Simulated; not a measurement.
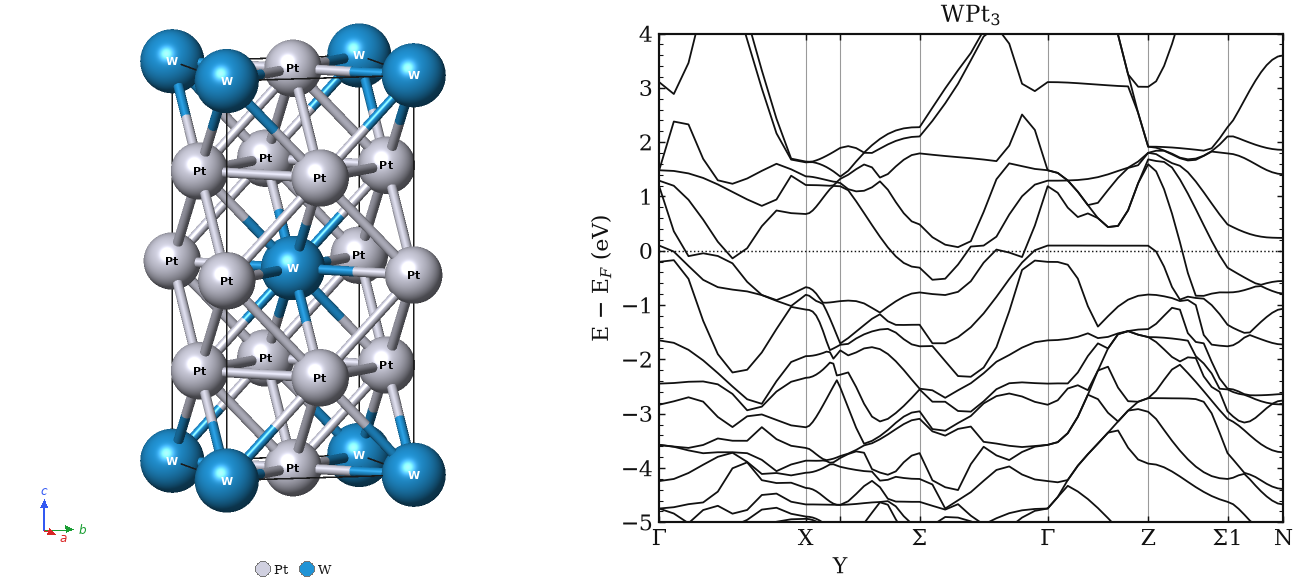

Band structure, beside the structure. Energies are counted from the Fermi level. The path runs straight from each named point to the next.

System: WPt3, space group I4/mmm (No. 139), 4 atoms in the primitive cell.

```
Pt W
1.0
    -1.94790    1.94790    4.01834
     1.94790   -1.94790    4.01834
     1.94790    1.94790   -4.01834
Pt W
3 1
Direct
  0.50000 0.50000 0.00000
  0.25000 0.75000 0.50000
  0.75000 0.25000 0.50000
  0.00000 0.00000 0.00000
```

Method: r2SCAN, all-electron LAPW, no spin polarisation, no spin-orbit coupling, 10×10×10 k mesh, Fermi-Dirac smearing of 0.05 eV.

**Does this material conduct, going by its bands?**

A metal: bands cross the Fermi level along this path.

**Which levels at Σ lie nearest to the Fermi level?**

At Σ the nearest levels lie 0.31 eV below and 0.48 eV above the Fermi level.

Spin-orbit coupling is left out, which matters for Pt and W. The cell comes from a database of computed structures, and whether it is the stable form of this composition wasn't checked. Bands are joined in order of energy, so crossings between the computed points show as kinks or gaps. In reduced coordinates of the cell that was run, X is (0, 0, 0.5), Y is (−0.117, 0.117, 0.5), Σ is (−0.309, 0.309, 0.309), Z is (0.5, 0.5, −0.5), Σ1 is (0.309, 0.691, −0.309) and N is (0, 0.5, 0).

The r2SCAN band structure behind this (4 atoms in its input) took 7 min of wall time on 2 threads of AMD EPYC 7571, with a peak memory of 1.6 GiB. Command: `dft run input.yaml --threads 2 --pin off --max-ram 8192MiB --backend cpu --events-out ev --progress --plain --runs-dir out`. The host was shared, and the program was a development build.
